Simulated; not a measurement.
# ε₂ of AgBr by PBEsol, LDA and PBE

AgBr in the cubic space group Fm3̄m; a = 5.740 Å. The same cell was run with PBEsol, LDA and PBE on 10 × 10 × 10 k-points with the bands interpolated in between, from independent transitions between the bands. The plot shows ε₂.

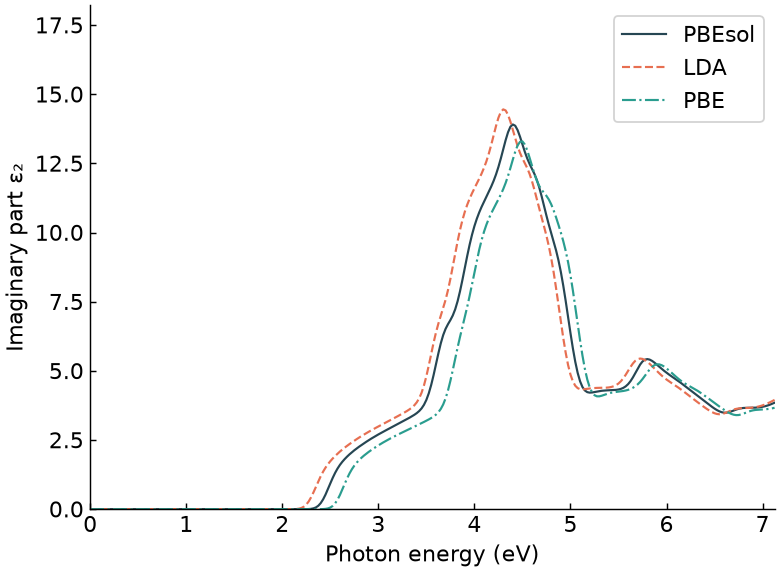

| functional | smallest vertical gap (eV) | ε∞ | one peak of ε₂ (eV) |
| --- | --- | --- | --- |
| PBEsol | 2.45 | 6.71 | 4.4 |
| LDA | 2.31 | 6.94 | 4.3 |
| PBE | 2.61 | 6.41 | 4.5 |

PBE opens the widest vertical gap, 2.61 eV, 0.30 eV more than LDA, and has the lowest ε∞. Moved up by 0.20 eV, the curve of LDA stays within 9 % of the tallest peak from that of PBE. The attraction between electron and hole is left out; it would move strength to lower energies. Local fields are left out. With PBEsol the smallest gap of all, 0.50 eV, is indirect; the weak absorption that sets in there needs phonons and is missing here. All of these functionals as a rule give too small a gap.

Unless a measurement is named, the values are calculated.

Measured cost of the runs behind these results (SCF, optical response and bands, AgBr, 2 atoms, k-mesh 7×7×7, cutoff 420 eV, dense mesh 10×10×10), all on 4 threads of Intel Xeon Platinum 8375C at 2.90GHz (Ice Lake), shared host:

| level | wall time |
| --- | --- |
| PBEsol | 6.9 s |
| LDA | 7.2 s |
| PBE | 6.6 s |
